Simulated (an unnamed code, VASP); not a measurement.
# Cross-check of SiO2 between VASP and the unnamed code

Wanted: the spread between two codes on one cell, functional and k mesh. The cell is taken from a series of runs on this material, whose earlier steps may have relaxed or scaled it; both programs get it as it stands.

Main program and level: unnamed code; plane waves, with VASP 6.6.1 beside it; G0W0 gap at LDA.

### 1. Set-up

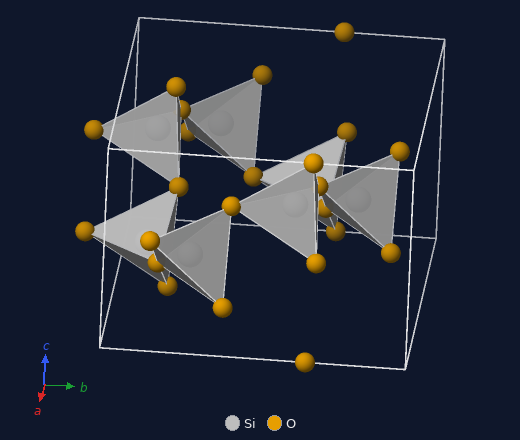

Start, viewed slightly off an axis; silicon light grey, oxygen orange. This picture shows the conventional cell, with its axes. Bonds to atoms that aren't drawn are left out. Some periodic images of atoms are drawn too.

Structure file:

```xyz
9
Lattice="3.8961 2.2953 2.6165 -3.8961 2.2953 2.6165 0.0000 -4.5906 2.6165" Properties=species:S:1:pos:R:3 pbc="T T T"
Si    1.6985    0.0000    3.9248
Si   -0.8521    1.4782    3.9107
Si   -0.8521   -1.4782    3.9389
O    -1.5150    0.0000    3.9248
O     0.7558   -1.3129    3.9630
O     0.7558    1.3129    3.8867
O    -1.2736   -2.2800    2.6168
O    -1.2736    2.2800    5.2328
O    -1.3397    2.2953    2.6165
```

### 2. VASP: G0W0 gap, LDA

Quasiparticle shifts depend on high empty states and on the cores, so they are the hardest test of two PAW sets.

Lines of VASP's logs that name or quote its potential files are left out.

Input file INCAR:

```
SYSTEM = SiO2
PREC = Accurate
ENCUT = 440
ISMEAR = 0
SIGMA = 0.01
LREAL = .FALSE.
GGA = CA
NBANDS = 562
ALGO = EVGW0
NELMGW = 1
ENCUTGW = 140
NOMEGA = 64
PRECFOCK = Fast
NBANDSGW = 32
LWAVE = .FALSE.
LCHARG = .FALSE.
```

Input file POSCAR:

```
SiO2
1.0
    3.8960606544      2.2952976200      2.6165425814
   -3.8960606544      2.2952976200      2.6165425814
    0.0000000000     -4.5905952400      2.6165425814
Si O
3 6
Direct
    0.7179812758      0.2820187242      0.5000000000
    0.4961808557      0.7148964954      0.2835219099
    0.2851035046      0.5038191443      0.7164780901
    0.3055712689      0.6944287311      0.5000000000
    0.5065253686      0.3125294415      0.6955264100
    0.6874705585      0.4934746314      0.3044735900
    0.0043539251      0.3312598993      0.6644815655
    0.6687401007      0.9956460749      0.3355184345
    0.3280731420      0.6719268580      0.0000000000
```

Input file KPOINTS:

```
Automatic mesh
0
Gamma
2 2 2
0 0 0
```

Potentials, in the order of the species: Si_GW and O_GW (LDA family, release 64).

The run is started by

```
> export OMP_NUM_THREADS=3
> mpirun -np 1 vasp_std
```

Numbers of over 12 decimals in the logs are rounded to 6 here.

What it wrote:

```text
[banner, memory and clock lines left out]
running    1 mpi-ranks, on    1 nodes
 distrk:  each k-point on    1 cores,    1 groups
 distr:  one band on    1 cores,    1 groups
 Offloading initialized ...    1 GPUs detected
 POSCAR found type information on POSCAR SiO
 POSCAR found :  2 types and       9 ions
|                                                                             |
|           W    W    AA    RRRRR   N    N  II  N    N   GGGG   !!!           |
|           W    W   A  A   R    R  NN   N  II  NN   N  G    G  !!!           |
|           W    W  A    A  R    R  N N  N  II  N N  N  G       !!!           |
|           W WW W  AAAAAA  RRRRR   N  N N  II  N  N N  G  GGG   !            |
|           WW  WW  A    A  R   R   N   NN  II  N   NN  G    G                |
|           W    W  A    A  R    R  N    N  II  N    N   GGGG   !!!           |
|                                                                             |
|     The default for ENCUTGWSOFT is different in this version of VASP.       |
|     please manually set ENCUTGWSOFT =140 in the INCAR file.                 |
|                                                                             |

 LDA part: xc-table for (Slater(with rela. corr.)+CA(PZ))
 , standard interpolation
 found WAVECAR, reading the header
 POSCAR, INCAR and KPOINTS ok, starting setup
 FFT: planning ... GRIDC
 FFT: planning ... GRID_SOFT
 FFT: planning ... GRID
 reading WAVECAR
 the WAVECAR file was read successfully
 initial charge from wavefunction

 The Fermi energy was updated, please check that it is located mid-gap
 values below the HOMO (VB) or above the LUMO (CB) will cause erroneous energies
 E-fermi :   1.7249

 calculate exact exchange contribution
 the WAVEDER file was read successfully
energies w=
    0.000    0.000    0.501    0.000    1.001    0.000    1.499    0.000
    1.993    0.000    2.483    0.000    2.968    0.000    3.448    0.000
    3.922    0.000    4.389    0.000    4.850    0.000    5.305    0.000
    5.753    0.000    6.195    0.000    6.632    0.000    7.064    0.000
    7.491    0.000    7.914    0.000    8.334    0.000    8.752    0.000
    9.168    0.000    9.583    0.000    9.999    0.000   10.416    0.000
   10.834    0.000   11.257    0.000   11.683    0.000   12.115    0.000
   12.554    0.000   13.001    0.000   13.458    0.000   13.927    0.000
   14.409    0.000   14.906    0.000   15.422    0.000   15.957    0.000
   16.515    0.000   17.099    0.000   17.714    0.000   18.362    0.000
   19.049    0.000   19.781    0.000   20.565    0.000   21.407    0.000
   22.317    0.000   23.306    0.000   24.389    0.000   25.580    0.000
   26.901    0.000   28.376    0.000   30.036    0.000   31.922    0.000
   34.087    0.000   36.600    0.000   39.555    0.000   43.080    0.000
   47.361    0.000   52.668    0.000   59.417    0.000   68.283    0.000
   80.428    0.000   98.062    0.000  125.928    0.000  176.449    0.000
 responsefunction array rank=     544
 LDA part: xc-table for (Slater(with rela. corr.)+CA(PZ))
 , standard interpolation

 allocating  64 responsefunctions rank=   544
 shmem allocating  64 responsefunctions rank=   544
 response function shared by NCSHMEM nodes    1
 Doing            64  frequencies on each core in blocks of            64
NQ=   1    0.0000    0.0000    0.0000,
|.........|.........|.........|.........|.........|.........|.........|.........
 performed        422000 updates of chi_q(r,r)
 total number of BLAS operations        917.25 Gflops
NQ=   2    0.5000    0.0000    0.0000,
|.........|.........|.........|.........|.........|.........|.........|.........
 performed        916000 updates of chi_q(r,r)
 total number of BLAS operations       2003.12 Gflops
NQ=   3    0.5000    0.5000    0.0000,
|.........|.........|.........|.........|.........|.........|.........|.........
 performed       1338000 updates of chi_q(r,r)
 total number of BLAS operations       2988.49 Gflops
NQ=   4    0.0000    0.0000    0.5000,
|.........|.........|.........|.........|.........|.........|.........|.........
 performed       1760000 updates of chi_q(r,r)
 total number of BLAS operations       3930.56 Gflops
NQ=   5    0.5000    0.0000    0.5000,
|.........|.........|.........|.........|.........|.........|.........|.........
 performed       2254000 updates of chi_q(r,r)
 total number of BLAS operations       5033.06 Gflops
NQ=   6    0.5000    0.5000    0.5000,
|.........|.........|.........|.........|.........|.........|.........|.........
 performed       2676000 updates of chi_q(r,r)
 total number of BLAS operations       6033.09 Gflops
 resolving degeneracies of screened two electron integrals

 calculate QP shifts <psi_nk| G(iteration)W_0 |psi_nk>: iteration 1
 entering main loop
```

From OUTCAR (step 2):

```text
ion  position               nearest neighbor table
   1  0.718  0.282  0.500-   7 1.60   8 1.60   5 1.62   6 1.62   2 2.95   3 2.95   3 3.07   2 3.07

  LATTYP: Found a base centered monoclinic cell.
 ALAT       =     6.9612315705
 B/A-ratio  =     1.1193595889
 C/A-ratio  =     0.7590502628
 COS(beta)  =    -0.2006647127

 Subroutine GETGRP returns: Found  2 space group operations
 (whereof  2 operations were pure point group operations)

The static configuration has the point symmetry C_2 .

 Found      6 irreducible k-points:

   k-points           NKPTS =      6   k-points in BZ     NKDIM =      8   number of bands    NBANDS=    562

   dimension x,y,z NGX =    36 NGY =   36 NGZ =   36
   dimension x,y,z NGXF=    72 NGYF=   72 NGZF=   72

   ENCUT  =  440.0 eV  32.34 Ry    5.69 a.u.   8.94  8.94  9.04*2*pi/ulx,y,z

   NELECT =      48.0000    total number of electrons

  energy-cutoff  :      440.00
  volume of cell :      140.39
      direct lattice vectors                 reciprocal lattice vectors
     3.896060654  2.295297620  2.616542581     0.128334758  0.072612225  0.127394576
    -3.896060654  2.295297620  2.616542581    -0.128334758  0.072612225  0.127394576
     0.000000000 -4.590595240  2.616542581     0.000000000 -0.145224450  0.127394576

 k-points in reciprocal lattice and weights: Automatic mesh
   0.00000000  0.00000000  0.00000000       0.125
   0.50000000  0.00000000  0.00000000       0.250
   0.50000000  0.50000000  0.00000000       0.125
   0.00000000  0.00000000  0.50000000       0.125
   0.50000000  0.00000000  0.50000000       0.250
   0.50000000  0.50000000  0.50000000       0.125

 E-fermi :   1.7249

 QP shifts <psi_nk| G(iteration)W_0 |psi_nk>: iteration 1
 for sc-GW calculations column KS-energies equals QP-energies in previous step
 and V_xc(KS)=  KS-energies - (<T + V_ion + V_H > + <T+V_H+V_ion>^1  + <V_x>^1)
 k-point   1 :       0.0000    0.0000    0.0000
  band No.  KS-energies  QP-energies   sigma(KS)   V_xc(KS)     V^pw_x(r,r')   Z            occupation Imag(sigma)
    ...
     21      -1.9217      -3.8190     -21.5136     -19.1422     -25.2038       0.8001       2.0000       0.0550
     22      -1.4400      -3.2815     -21.6888     -19.3925     -25.2890       0.8020       2.0000       0.0545
     23      -1.4204      -3.2582     -21.7014     -19.4096     -25.3056       0.8019       2.0000       0.0546
     24      -1.0633      -2.8436     -22.0607     -19.8483     -25.6502       0.8047       2.0000       0.0548
     25       4.5131       5.9298      -7.5925      -9.2213      -4.7388       0.8697       0.0000      -0.0313
     26       7.9423       9.5493      -7.3479      -9.2088      -4.4828       0.8635       0.0000      -0.0355
     27       8.1078      10.2885      -9.1210     -11.6791      -5.3728       0.8524       0.0000      -0.0410
     28       8.3308      10.5702      -9.7174     -12.3609      -5.9504       0.8472       0.0000      -0.0421
    ...

 k-point   2 :       0.5000    0.0000    0.0000
  band No.  KS-energies  QP-energies   sigma(KS)   V_xc(KS)     V^pw_x(r,r')   Z            occupation Imag(sigma)
    ...
     21      -1.9691      -3.8666     -21.4261     -19.0558     -25.0907       0.8005       2.0000       0.0548
     22      -1.8880      -3.7815     -21.4741     -19.1092     -25.1308       0.8007       2.0000       0.0548
     23      -1.3766      -3.2090     -21.8328     -19.5478     -25.4655       0.8019       2.0000       0.0551
     24      -1.1122      -2.9101     -21.9953     -19.7577     -25.6078       0.8035       2.0000       0.0544
     25       6.1372       7.8251      -8.6433     -10.5927      -5.6194       0.8659       0.0000      -0.0327
     26       6.6235       8.0777      -7.5807      -9.2537      -4.9752       0.8692       0.0000      -0.0308
     27       7.6770       9.7327      -8.9732     -11.3823      -5.4409       0.8533       0.0000      -0.0392
     28       8.4471      10.5237      -9.0795     -11.5180      -5.5121       0.8516       0.0000      -0.0410
    ...

 k-point   3 :       0.5000    0.5000    0.0000
  band No.  KS-energies  QP-energies   sigma(KS)   V_xc(KS)     V^pw_x(r,r')   Z            occupation Imag(sigma)
    ...
     21      -2.0855      -3.9753     -21.3528     -18.9955     -24.9606       0.8017       2.0000       0.0545
     22      -1.9021      -3.7698     -21.5751     -19.2455     -25.1880       0.8017       2.0000       0.0544
     23      -1.5535      -3.3948     -21.6530     -19.3570     -25.2626       0.8020       2.0000       0.0546
     24      -1.2616      -3.0748     -21.8870     -19.6292     -25.4906       0.8031       2.0000       0.0545
     25       6.8533       8.4669      -7.9073      -9.7732      -4.9470       0.8648       0.0000      -0.0345
     26       7.3873       9.3030      -9.2474     -11.4874      -6.0673       0.8552       0.0000      -0.0364
     27       7.6716       9.3607      -8.1239     -10.0889      -5.2704       0.8596       0.0000      -0.0340
     28       8.0020       9.9545      -9.4800     -11.7674      -6.1595       0.8536       0.0000      -0.0391
    ...

 k-point   4 :       0.0000    0.0000    0.5000
  band No.  KS-energies  QP-energies   sigma(KS)   V_xc(KS)     V^pw_x(r,r')   Z            occupation Imag(sigma)
    ...
     21      -1.9848      -3.8867     -21.4183     -19.0423     -25.0844       0.8005       2.0000       0.0547
     22      -1.8672      -3.7660     -21.4708     -19.1008     -25.1192       0.8012       2.0000       0.0549
     23      -1.3143      -3.1395     -21.8571     -19.5823     -25.4857       0.8023       2.0000       0.0551
     24      -1.1152      -2.9088     -21.9847     -19.7519     -25.5961       0.8033       2.0000       0.0543
     25       6.1325       7.8044      -8.5505     -10.4803      -5.5389       0.8663       0.0000      -0.0328
     26       6.6092       8.0482      -7.5441      -9.1989      -4.9506       0.8696       0.0000      -0.0307
     27       7.7437       9.8220      -9.0890     -11.5265      -5.5291       0.8526       0.0000      -0.0394
     28       8.4929      10.5629      -9.0409     -11.4698      -5.4946       0.8523       0.0000      -0.0408
    ...

[... 2 further parts left out ...]
```

(Continued in part 2 of 2.)

[Lines on the potential files, build, host, timing and source positions are cut from VASP's logs without a mark.]

[Logs are printed without paths, hosts, clocks, repeated set-up lines and the standing remarks that a program may print on its own settings, such as how far it seeks lower states.]

[Hosts, paths, dates, database ids (printed as entryN), source tags and the programs' standing remarks are cut or masked in the printed files.]
